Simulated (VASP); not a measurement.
# Where the states of BN lie

BN (space group P6₃/mmc, No. 194), a = 2.491 Å and c = 6.466 Å. Calculated in VASP with the LDA functional (13 × 13 × 5 k-points). The cell was relaxed with LDA. Zero is the top of the valence band.

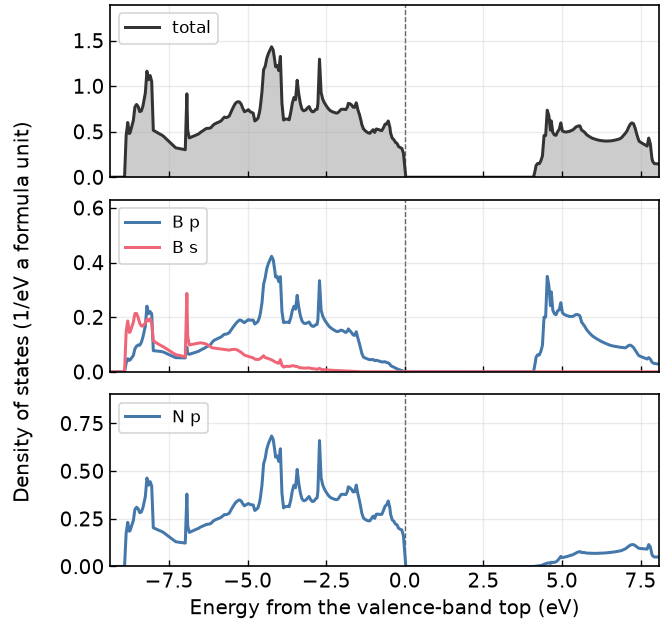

**How wide is the gap?** 4.08 eV on this mesh, 4.02 eV along a band path.

**Which orbitals make up the uppermost eV of the valence band?** Mostly N p (about 55 %).

**What makes up the first eV above the gap?** Mainly B p (about 45 %).

LDA as a rule gives too small a gap, so the measured one is probably larger. Shares are parts of the total, and like the curves by orbital they count only what lies inside spheres round the atoms.

Run time: 5.4 s on 4 MPI ranks of Intel Xeon 6975P-C (Granite Rapids), shared host (VASP, SCF and DOS, LDA, BN, 4 atoms, k-mesh 13×13×5, cutoff 520 eV).
